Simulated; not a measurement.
# BaS₂: single-point calculation (part 1 of 2)

- system: BaS₂ (C2/c, 6 atoms in the cell)
- method: DFT, PBEsol, plane waves, PAW, spin-polarised

The structure derives from an entry of the Crystallography Open Database.

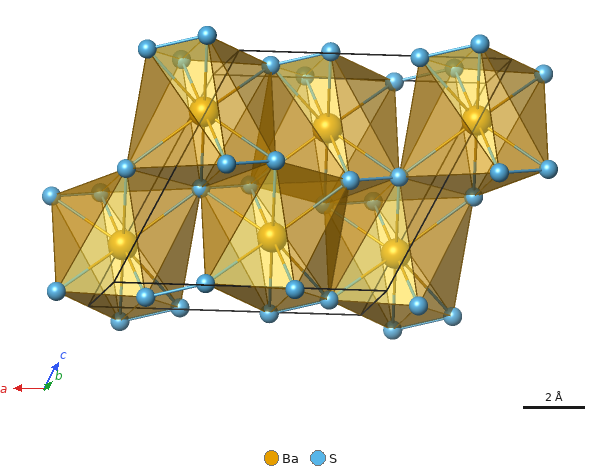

**Figure 1.** The structure (polyhedral view of the cell 2 times as large as that of the calculation, set on its symmetry axes, seen at an oblique angle; polyhedra are completed across the faces of the cell). An atom can appear more than once, as a periodic image.

## Results in brief

| quantity | value |
| --- | --- |
| outcome | converged |
| space group (tolerance 0.01 Å) | C2/c (15) |
| electrons treated | 44 |
| free energy | −15273.7152 eV |
| Fermi energy | 6.571 eV |
| gap on the k-point mesh | 1.45 eV |
| net moment of the cell | 0.00 μB |
| integrated absolute moment | 0.00 μB |
| pressure | −1.11 GPa |
| largest force (length of the vector) | 0.063 eV/Å |
| hardware | 4 threads of Arm Neoverse V1, 24 GiB of memory available, shared host |
| wall time | 19 s (CPU time 74 s) |
| peak memory | 0.73 GiB |

## Remarks

Settings chosen away from the usual ones: magnetization = {"spin_polarized": true}, scf.mixing.algorithm = "broyden", scf.mixing.beta = 0.5, scf.mixing.ndim = 16, hamiltonian.xc = "pbesol". The program warns: some starting moments were not kept; the state was not tested for a lower one.

## The input
```yaml
crystal:
  lattice:
    - [4.612952014316, -2.372083365456, 0.002547607989517]
    - [4.612952014316, 2.372083365456, 0.002547607989517]
    - [-4.23522462232, 3.80905542379e-18, 7.959547107459]
  atoms:
    - { symbol: Ba, position: [0.8596622327388, 0.1403377672612, 0.25], spin: 0.2 }
    - { symbol: Ba, position: [0.1403377672612, 0.8596622327388, 0.75], spin: 0.2 }
    - { symbol: S, position: [0.8039709483905, 0.5163551091983, 0.02173922511244], spin: 0.2 }
    - { symbol: S, position: [0.4836448908017, 0.1960290516095, 0.4782607748876], spin: 0.2 }
    - { symbol: S, position: [0.1960290516095, 0.4836448908017, 0.9782607748876], spin: 0.2 }
    - { symbol: S, position: [0.5163551091983, 0.8039709483905, 0.5217392251124], spin: 0.2 }
basis:
  ecutwfc: 420
  ecutrho_ratio: 4
kpoints:
  mp_grid: { grid: [6, 6, 4] }
hamiltonian:
  xc: pbesol
scf:
  occupations: { method: gaussian, width: 0.05 }
  mixing: { algorithm: broyden, beta: 0.5, ndim: 16 }
output:
  forces: true
  stress: true
  write_density: true
  write_potential: true
  elf: true
  volumetric_format: npy
magnetization:
  spin_polarized: true
```

Run as:
```bash
dft run input.yaml --threads 4 --pin off --max-ram 8192MiB --backend cpu --events-out ev --progress --plain --runs-dir out
```

## What the program printed
```
Engine: dft, aarch64-unknown-linux-gnu
Pseudopotentials: kind: paw
Pseudopotential: Ba, paw, valence charge 10, recommended cutoff 420 eV (normal), Ba.paw
Pseudopotential: S, paw, valence charge 6, recommended cutoff 420 eV (normal), S.paw
Functional definition: PBEsol
  exchange = pbesol_x
  correlation = pbesol_c
Crystal: 6 atoms, lattice volume = 174.243 Å³
Basis set: ecut = 420 eV, 3401 PW (Γ), exchange–correlation on 72×72×128 points (8 copies of the dense FFT grid, shifted against one another)
Bands: 29, of which v1, the nominal top of the filled ones, is band 22 counted from 1 (21 counted from 0)
Symmetry: 4 space group operations
Space group: C2/c (ITA 15), of the structure as read, at distance tolerance 5.6e-5 Å
Magnetic group: BNS 15.85 (UNI 92), of the structure as read, at distance tolerance 5.6e-5 Å
k-points: 47 of 144
Non-local potential: Ba, projectors of the file, l = 0: 3, l = 1: 2, l = 2: 2, l = 3: 2
Non-local potential: S, projectors of the file, l = 0: 2, l = 1: 2, l = 2: 2
PAW form: soft (Blöchl's): semilocal exchange-correlation on the pseudo side does not see the compensation charge
PAW frozen core: Ba, regenerated for the run's functional, and the local potential with it (the file was generated under x = pbe(κ = 0.804, μ = 0.2195149727645171), c = pbe(β = 0.06672455060314922))
PAW frozen core: S, regenerated for the run's functional, and the local potential with it (the file was generated under x = pbe(κ = 0.804, μ = 0.2195149727645171), c = pbe(β = 0.06672455060314922))
PAW one-centre angular grid: Ba, 194 points (default); XC on 64 Gauss nodes
PAW one-centre angular grid: S, 110 points (default); XC on 64 Gauss nodes
Initial density: superposition of atomic densities (chi_scale 0.1, normalization cell, long waves kept (reshape's long-wave potential 0.00 eV rms))
Starting moments: Σ|m| = 1.2 μB on 6 of 6 sites
Initial wavefunctions: pseudopotential atomic-orbital guess
Functional: x = pbesol(κ = 0.804, μ = 0.12345679012345678), c = pbesol(β = 0.046)
SCF iter   1: F=—  HF=-15275.602187 eV  |F-HF|=—  |Δ(HF+E_count)|=         —  Δρ=2.10e-2 (↑2.10e-2 ↓2.00e-2)  dr2=5.26e0  dr2_m=4.53e-2  M=0.000 μB ∫|m|=0.082 μB  β_m=0.50  ethr=3.10e-3  ⟨swp⟩=9.4  Hψ=16702  notcnv=0
preconditioner: auto → none  [insulator: Δε(μ)=1.565 eV  Ē_g=10.809 eV  σ=0.050 eV  W_gap=1.00  n_scr=30 (ndim 16)  ℏωp=17.8 eV  f_vac=0.000  D(μ)=0.00/eV (n_scr^D=0)  ε∞_Penn≈3.7]
SCF iter   2: F=—  HF=-15273.864491 eV  |F-HF|=—  |Δ(HF+E_count)|=    1.74e0  Δρ=1.00e-2 (↑7.93e-3 ↓1.00e-2)  dr2=6.51e-1  dr2_m=1.22e-2  M=0.000 μB ∫|m|=0.046 μB  β_m=0.50  ethr=3.10e-3  ⟨swp⟩=4.9  Hψ=7295  notcnv=0  defer=172  κ⁻¹=1.0e0(r=1)
SCF iter   3: F=—  HF=-15273.712898 eV  |F-HF|=—  |Δ(HF+E_count)|=   1.52e-1  Δρ=4.03e-3 (↑3.72e-3 ↓4.03e-3)  dr2=7.42e-2  dr2_m=3.30e-3  M=0.000 μB ∫|m|=0.028 μB  β_m=0.50  ethr=1.48e-3  ⟨swp⟩=3.1  Hψ=4461  notcnv=0  defer=172  κ⁻¹=3.8e-2(r=2)
SCF iter   4: F=—  HF=-15273.712410 eV  |F-HF|=—  |Δ(HF+E_count)|=   4.88e-4  Δρ=1.20e-3 (↑1.20e-3 ↓1.12e-3)  dr2=4.43e-3  dr2_m=9.06e-4  M=0.000 μB ∫|m|=0.018 μB  β_m=0.50  ethr=1.69e-4  ⟨swp⟩=2.3  Hψ=3952  notcnv=0  defer=172  κ⁻¹=3.7e-3(r=3)
SCF iter   5: F=—  HF=-15273.714518 eV  |F-HF|=—  |Δ(HF+E_count)|=   2.11e-3  Δρ=5.33e-4 (↑5.33e-4 ↓4.49e-4)  dr2=4.36e-4  dr2_m=2.56e-4  M=0.000 μB ∫|m|=0.011 μB  β_m=0.50  ethr=1.01e-5  ⟨swp⟩=2.0  Hψ=3511  notcnv=0  defer=172  κ⁻¹=1.7e-4(r=4)
SCF iter   6: F=—  HF=-15273.715048 eV  |F-HF|=—  |Δ(HF+E_count)|=   5.30e-4  Δρ=2.30e-4 (↑2.13e-4 ↓2.30e-4)  dr2=2.41e-5  dr2_m=7.41e-5  M=0.000 μB ∫|m|=0.007 μB  β_m=0.50  ethr=9.91e-7  ⟨swp⟩=2.9  Hψ=4696  notcnv=0  defer=172
Mixer restart at iter 6: flushing history
spin-set hold released at iteration 6 (site moments contracting): the magnetisation degrees of freedom join the quasi-Newton model from the next iteration; the mixer history was flushed
SCF iter   7: F=—  HF=-15273.715158 eV  |F-HF|=—  |Δ(HF+E_count)|=   1.10e-4  Δρ=1.28e-4 (↑1.28e-4 ↓1.14e-4)  dr2=3.98e-6  dr2_m=2.22e-5  M=0.000 μB ∫|m|=0.004 μB  β_m=0.50  ethr=5.48e-8  ⟨swp⟩=2.4  Hψ=4653  notcnv=0  defer=172  κ⁻¹=1.0e0(r=1)
SCF iter   8: F=—  HF=-15273.715183 eV  |F-HF|=—  |Δ(HF+E_count)|=   2.55e-5  Δρ=3.63e-5 (↑2.93e-5 ↓3.63e-5)  dr2=9.16e-7  dr2_m=1.63e-6  M=0.000 μB ∫|m|=0.002 μB  β_m=0.50  ethr=9.04e-9  ⟨swp⟩=2.0  Hψ=4434  notcnv=0  defer=172  κ⁻¹=2.4e-1(r=2)
SCF iter   9: F=—  HF=-15273.715185 eV  |F-HF|=—  |Δ(HF+E_count)|=   2.05e-6  Δρ=8.06e-6 (↑7.56e-6 ↓8.06e-6)  dr2=3.89e-8  dr2_m=8.86e-8  M=0.000 μB ∫|m|=0.001 μB  β_m=0.50  ethr=2.27e-10  ⟨swp⟩=15.9  Hψ=25987  notcnv=0  κ⁻¹=7.1e-3(r=3)
SCF iter  10: F=—  HF=-15273.715185 eV  |F-HF|=—  |Δ(HF+E_count)|=   1.87e-7  Δρ=3.52e-6 (↑3.10e-6 ↓3.52e-6)  dr2=2.97e-9  dr2_m=1.69e-8  M=0.000 μB ∫|m|=0.000 μB  β_m=0.50  ethr=8.83e-11  ⟨swp⟩=8.0  Hψ=16097  notcnv=0  κ⁻¹=1.0e-3(r=4)
SCF iter  11: F=—  HF=-15273.715186 eV  |F-HF|=—  |Δ(HF+E_count)|=   4.61e-8  Δρ=9.72e-7 (↑9.72e-7 ↓8.10e-7)  dr2=3.55e-10  dr2_m=1.18e-9  M=0.000 μB ∫|m|=0.000 μB  β_m=0.50  ethr=6.76e-12  ⟨swp⟩=7.5  Hψ=14652  notcnv=0  κ⁻¹=4.0e-5(r=5)
SCF iter  12: F=-15273.715186 eV  HF=-15273.715186 eV  |F-HF|=6.18e-11  |Δ(HF+E_count)|=   3.43e-9  Δρ=1.38e-7 (↑1.38e-7 ↓1.25e-7)  dr2=2.88e-11  dr2_m=2.32e-11  M=0.000 μB ∫|m|=0.000 μB  ethr=1.00e-12  ⟨swp⟩=7.0  Hψ=14121  notcnv=0
SCF 1 converged in 12 iterations: F = -15273.715186 eV  dr2 = 2.88e-11
  greatest PAW one-centre occupation: 0.955 electrons in one spin orbital (limit 2), on the Ba atom at site 1 (counted from 0), in its partial waves of l = 0
```

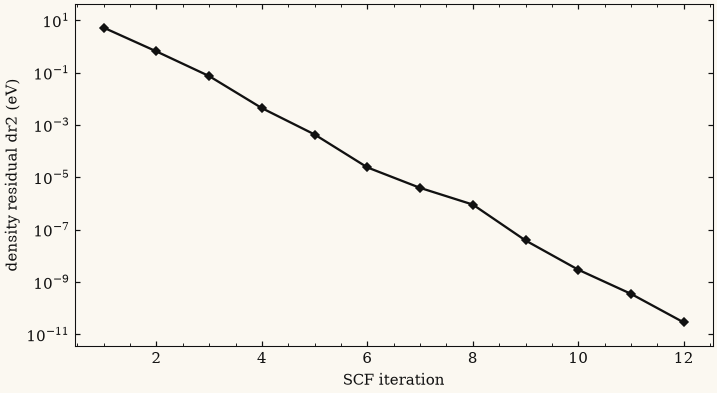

**Figure 2.** Convergence of the self-consistent field: density residual dr2 against the SCF iteration. The residual falls at every step.

```
WARN: the starting moments were not kept: the SCF closed with an absolute magnetisation of 7.0e-6 μB, where they sum to 1.2 μB in size (6 sites). That is at most 0.1 of that sum. Measured as dr2_m measures the in/out step, that magnetisation stands 2.5e-12 eV from none, at or under the dr2_threshold of 1.0e-7 eV: it is no larger than a step whose dr2_m would equal this threshold. The system may hold no moment; this SCF shows only that its start led to no more than that. To try another start: raise the starting moments (crystal.atoms[].spin, magnetization.per_species, magnetization.initial_magnetization, or on a non-collinear deck that types none of these the spinor_matrix: blocks that start its atoms; where the total moment is fixed, keep their sum and leave initial_magnetization as it is; typed ones take the place of any that the run laid by itself, positive ones on a crystal's lanthanoids without a Hubbard term where scf.initial_density.shell_occupations: [] is typed) or, if the notice of its spin-set hold's release reads "site moments contracting" or "site moments show no strong build", lengthen the hold (scf.mixing.spin_hold: { on: { confirm: 4 } }). Each may lead to a state that holds a moment. A second SCF, from the converged charge density, with the starting moments and any scf.initial_density.shell_occupations laid on it anew, would have followed, and was not run: the deck does not ask for one (magnetization.retry_lost_moments is false, the default). To let it run, set magnetization.retry_lost_moments: true and run the deck again, where that key's refused combinations let it; where memory then withholds it, that run's warning says so.
this state was not tested for a lower state beside it, because the mixer in use, unlike msr1, does not test its closes by its own steps (another_mixer; see scf.mixing.algorithm and scf.lower_state_search)
SCF converged after 12 iterations
Magnetization: 0.0000 μB (22.0000 up, 22.0000 down)
Absolute magnetization: 0.0000 μB (∫|ρ↑−ρ↓|, with the PAW one-centre terms)
Spin contamination: 0.0000 ħ² per cell (⟨S²⟩ above its minimum at these occupations)
Per-site moments (μB) at R_I (Å): [(-1.3563052601480365e-7, 1.2931154670504603), (-1.356305259286828e-7, 1.2931154670504874), (4.2641825305584143e-7, 0.877624256821369), (4.264182530744767e-7, 0.8776242568212872), (4.264182530450913e-7, 0.877624256821369), (4.2641825309940645e-7, 0.8776242568212872)]
Free energy (F): -15273.715186 eV
Harris-Foulkes:  -15273.715186 eV  (|F-HF|=6.18e-11)
Internal energy: -15273.715186 eV  (E = F + TS)
E sigma→0 (E₀):  -15273.715186 eV
Fermi energy:    6.570761 eV
--- Per-component energies (eV) ---
  E_band       = -127.563739
  E_kinetic    = 765.073449
  E_local      = -1125.040316  (includes V_loc(G=0)·N_el)
  E_nonlocal   = 231.116658
  E_hartree    = 358.734574
  E_xc         = -719.542131
  E_vxc        = -622.372435  (∫ρ·V_xc dr)
  E_paw        = -12617.470105  (= ΣΔE_a)
  E_vpaw       = -93.810361  (= ΣTr[D̂ρ^β])
  E_aug_tail   = 0.000002  (compensation charges beyond the density's cutoff)
  E_ewald      = -2167.137980
  E_core_change = 0.550663  (= ΣΔE_core)
  E_smearing   = -0.000000  (= −TS)
  E_closure    = 0.000000  (closes the sum)
  Σ components = -15273.715186   (vs F -15273.715186, Δ=0.00e0)
```
